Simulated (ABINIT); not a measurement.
# Quasiparticle gap of BaTe (Fm-3m) in ABINIT, part 3 of 3

Aim: the G0W0 gap of BaTe (Fm-3m) on PBE, step by step.

ABINIT 10.8.3.22 (patched build); PBE and many-body steps on it, plane waves. Known limits of the many-body steps: not at the basis limit; exchange with frozen shells missing; no spin-orbit coupling; coarse k mesh.

So far. Step 4 (Empty states on the mesh, 2×2×2 mesh, 58 bands): On this mesh the gap is 1.541 eV. Step 5 (Screening, 2×2×2 mesh, 54 bands, screening to 98 eV): Local fields lower ε∞ by 17 %. On a Γ-centred mesh this coarse the value itself is usually too large, while a short band sum pulls it down.

The database entry behind the starting cell differs from later determinations by our own check (about 0.2 % short), so it need not match the best structure at ambient conditions.

**6. Self-energy, 2×2×2 mesh, 54 bands, screening to 98 eV**

The self-energy is evaluated for the states that the input lists, and the levels follow from it, in one-shot runs by the linearised quasiparticle equation.

This step: G0W0 on PBE, plane waves, norm-conserving pseudopotentials.

run.abi reads:

```
acell 3*1.0 Angstrom
rprim 
  -0.000000000000 3.493000000000 3.493000000000
  3.493000000000 -0.000000000000 3.493000000000
  3.493000000000 3.493000000000 -0.000000000000
ntypat 2
znucl 56 52
natom 2
typat 1 2
xred 
  0.000000000000 0.000000000000 0.000000000000
  0.500000000000 0.500000000000 0.500000000000
pp_dirpath "pseudos"
pseudos "Ba.upf, Te.upf"
ecut 34
ngkpt 2 2 2
nshiftk 1
shiftk 0 0 0
kptopt 1
chksymbreak 0
istwfk *1
occopt 1
irdwfk 1
optdriver 4
nband 54
gwcalctyp 0
ecutsigx 34
symsigma 1
nkptgw 2
kptgw 
  0.0000000000 0.0000000000 0.0000000000
  0.5000000000 0.5000000000 0.0000000000
bdgw 
  11 17
  12 15
ecuteps 3.6
irdscr 1
ppmodel 1
indata_prefix "in"
outdata_prefix "out"
tmpdata_prefix "tmp"
```

Command:

```sh
$ abinit run.abi > log
```

Numbers of over 12 decimals in the logs are rounded to 6 here.

Output:

```text
.Version 10.8.3.22 of ABINIT. v10.8.2 released Aug 2026.

 Symmetries : space group Fm -3 m (#225); Bravais cF (face-center cubic)
[... echo of the input left out ...]
== DATASET  1 ==================================================================
-   mpi_nproc: 1, omp_nthreads: -1 (-1 if OMP is not activated)

--- !DatasetInfo
iteration_state: {dtset: 1, }
dimensions: {natom: 2, nkpt: 3, mband: 54, nsppol: 1, nspinor: 1, nspden: 1, mpw: 5577, }
cutoff_energies: {ecut:  34.0, pawecutdg:  -1.0, }
electrons: {nelect:   2.60000000E+01, charge:   0.00000000E+00, occopt:   1.00000000E+00, tsmear:   1.00000000E-02, }

 SIGMA: Calculation of the GW corrections

 Based on a program developped by R.W. Godby, V. Olevano, G. Onida, and L. Reining.
 Incorporated in ABINIT by V. Olevano, G.-M. Rignanese, and M. Torrent.
.Using double precision arithmetic ; gwpc =  8

[... cell and pseudopotentials left out ...]
--------------------------------------------------------------------------------

 ==== K-mesh for the wavefunctions ====
 Number of points in the irreducible wedge :     3
[... list of points left out ...]
 Together with 48 symmetry operations and time-reversal symmetry
 yields     8 points in the full Brillouin Zone.

 ==== Q-mesh for screening function ====
 Number of points in the irreducible wedge :     3
[... list of points left out ...]
 Together with 48 symmetry operations and time-reversal symmetry
 yields     8 points in the full Brillouin Zone.

 vcoul_init : cutoff-mode = AUXILIARY_FUNCTION
 q-points for optical limit:   1
     1)      0.000010    0.000020    0.000030
 setmesh: FFT mesh size selected  =    50x   50x   50
          total number of points  =       125000

 Number of electrons calculated from density =   26.0000; Expected =   26.0000
 average of density, n =  0.045201
 r_s =    1.7415
 omega_plasma =   20.5084 [eV]

 === KS Band Gaps ===
  >>>> For spin  1
   Minimum direct gap =   1.9141 [eV], located at k-point      :   0.5000  0.5000  0.0000
   Fundamental gap    =   1.5408 [eV], Top of valence bands at :   0.0000  0.0000  0.0000
                                       Bottom of conduction at :   0.5000  0.5000  0.0000
 SIGMA fundamental parameters:
 PLASMON POLE MODEL  1
 number of plane-waves for SigmaX                 5577
 number of plane-waves for SigmaC and W            169
 number of plane-waves for wavefunctions          5577
 number of bands                                    54
 number of independent spin polarizations            1
 number of spinorial components                      1
 number of k-points in IBZ                           3
 number of q-points in IBZ                           3
 number of symmetry operations                      48
 number of k-points in BZ                            8
 number of q-points in BZ                            8
 number of frequencies for dSigma/dE                 9
 frequency step for dSigma/dE [eV]                0.25
 number of omega for Sigma on real axis              0
 max omega for Sigma on real axis  [eV]           0.00
 zcut for avoiding poles [eV]                     0.10

 EPSILON^-1 parameters (SCR file):
 dimension of the eps^-1 matrix on file            169
 dimension of the eps^-1 matrix used               169
 number of plane-waves for wavefunctions          5577
 number of bands                                    54
 number of q-points in IBZ                           3
 number of frequencies                               2
 number of real frequencies                          1
 number of imag frequencies                          1

 matrix elements of self-energy operator (all in [eV])

 Perturbative Calculation

--- !SelfEnergy_ee
iteration_state: {dtset: 1, }
kpoint     : [   0.000,    0.000,    0.000, ]
spin       : 1
KS_gap     :    2.952
QP_gap     :    3.990
Delta_QP_KS:    1.039
data: !SigmaeeData |
     Band     E0 <VxcDFT>   SigX SigC(E0)      Z dSigC/dE  Sig(E)    E-E0       E
       11   3.636 -11.650 -14.560   2.250   0.804  -0.243 -12.181  -0.531   3.105
       12   3.636 -11.650 -14.560   2.250   0.804  -0.243 -12.181  -0.531   3.105
       13   3.636 -11.650 -14.560   2.250   0.804  -0.243 -12.181  -0.531   3.105
       14   6.588  -8.112  -4.136  -3.361   0.824  -0.213  -7.605   0.507   7.095
       15   6.594  -8.447  -4.047  -3.410   0.809  -0.237  -7.647   0.800   7.394
       16   6.594  -8.447  -4.047  -3.410   0.809  -0.237  -7.647   0.800   7.394
       17   6.594  -8.447  -4.047  -3.410   0.809  -0.237  -7.647   0.800   7.394

--- !SelfEnergy_ee
iteration_state: {dtset: 1, }
kpoint     : [   0.500,    0.500,    0.000, ]
spin       : 1
KS_gap     :    1.914
QP_gap     :    3.013
Delta_QP_KS:    1.099
data: !SigmaeeData |
     Band     E0 <VxcDFT>   SigX SigC(E0)      Z dSigC/dE  Sig(E)    E-E0       E
       12   3.263 -11.355 -14.238   2.206   0.803  -0.245 -11.899  -0.544   2.718
       13   3.263 -11.355 -14.238   2.206   0.803  -0.245 -11.899  -0.544   2.718
       14   5.177  -7.544  -3.643  -3.222   0.818  -0.222  -6.989   0.555   5.731
       15   8.114 -10.441  -5.557  -3.372   0.820  -0.220  -9.201   1.240   9.354

== END DATASET(S) ==============================================================
================================================================================

 -outvars: echo values of variables after computation  --------
           etotal      0.0000000000E+00
            nband          54
             nkpt           3
          spgroup         225
 [... the other variables as echoed above ...]

 Calculation completed.
```

This step gave:

| Quantity | Value |
| --- | --- |
| G0W0 gap on the points computed | 2.626 eV |
| starting gap on the mesh | 1.541 eV |
| k of the valence top | 0, 0, 0 |
| k of the conduction bottom | 0.5, 0.5, 0 |
| Z at the valence top | 0.804 |
| Z at the conduction bottom | 0.818 |
| least direct G0W0 gap on the computed points | 3.013 eV |

The gap on the mesh goes from 1.54 eV to 2.63 eV, a correction of +1.09 eV.

Limits: finite bands, cutoff and mesh; exchange with frozen shells missing; no spin-orbit coupling; coarse k mesh. v1 is the top filled band, c1 the lowest empty one. The levels before and after the correction (eV, zero at the valence-band top of each column):

```csv
,conduction bottom,valence top
Kohn-Sham,1.54,0.00
G0W0,2.63,0.00
```

|  | level | energy (eV) |
| --- | --- | --- |
| Kohn-Sham | Γ v3-v1 | 0.000 |
| Kohn-Sham | Γ c1 | 2.952 |
| Kohn-Sham | Γ c2-c4 | 2.958 |
| Kohn-Sham | (0.5 0.5 0) v2-v1 | -0.373 |
| Kohn-Sham | (0.5 0.5 0) c1 | 1.541 |
| Kohn-Sham | (0.5 0.5 0) c2 | 4.478 |
| G0W0 | Γ v3-v1 | 0.000 |
| G0W0 | Γ c1 | 3.990 |
| G0W0 | Γ c2-c4 | 4.289 |
| G0W0 | (0.5 0.5 0) v2-v1 | -0.387 |
| G0W0 | (0.5 0.5 0) c1 | 2.626 |
| G0W0 | (0.5 0.5 0) c2 | 6.249 |

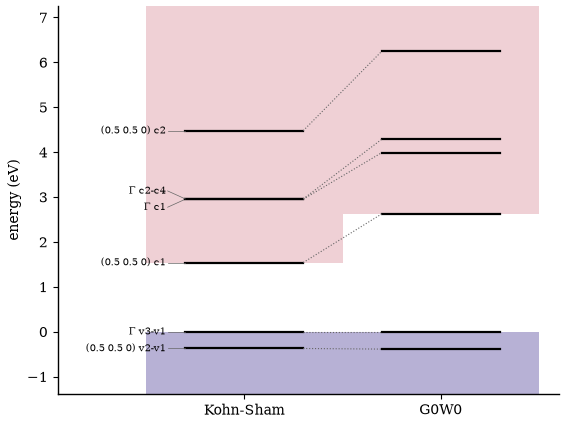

Levels before and after the correction. Shaded: valence and conduction bands.

**8. Summary of results**

```yaml
pbe_gap: 1.54 eV, indirect
g0w0_gap_on_the_mesh: 2.63 eV
gw_settings: 2×2×2 mesh, 54 bands, screening to 98 eV, Godby-Needs plasmon pole
known_limits: not at the basis limit; exchange with frozen shells missing; no spin-orbit coupling; coarse k mesh
```

**Reading.** G0W0 moves the gap on the mesh from 1.54 eV to 2.63 eV (+1.09 eV), with Z of 0.80 and 0.82 at the edges. Local fields lower the RPA ε∞ on this mesh from 13.84 to 11.44; a Γ-centred mesh this coarse tends to raise both, most where the direct gap is narrow, while a short band sum lowers them. Only 2 of the mesh's irreducible points were corrected, so a valley elsewhere could overtake. The dearest step here is «bands along the symmetry lines». Bands and cutoff are finite, so the gap is not at the basis limit. The miss can reach some tenths of an eV and take either sign; the mesh is an error of its own. In the G0W0 run levels were corrected at 2 k points alone, so a gap called «on the mesh» is the least over those, and an edge elsewhere would be missed. The 2×2×2 mesh is coarse for this cell, which bears on the long-range parts of exchange and screening. The norm-conserving file of at least one element keeps a d shell over frozen s and p shells of the same row. Exchange with those shells is missing from the self-energy, an error of 0.3 to 0.9 eV in cases checked, whose sign depends on which edge lies on those atoms. The many-body steps are scalar-relativistic: spin-orbit coupling is not in them.

[Paths, hosts, dates, memory and timing lines, banners, echoed tables and standing remarks are left out of the program output.]

[Logs are printed without paths, hosts, clocks, repeated set-up lines and the standing remarks that a program may print on its own settings, such as how far it seeks lower states.]

[Runs of the session that timed out or met a known fault of the program may be left out.]

[Hosts, paths, dates, database ids (printed as entryN), source tags and the programs' standing remarks are cut or masked in the printed files.]

[G0W0 gaps are taken among the corrected bands and points alone; a level outside them can change the order at an edge.]

[Where the unnamed code stands beside ABINIT at settings called matched, ABINIT's density can come from a denser mesh and the files from another edition; pairs whose starting gaps differed by over 0.03 eV were left out, so agreement reads better than it is.]
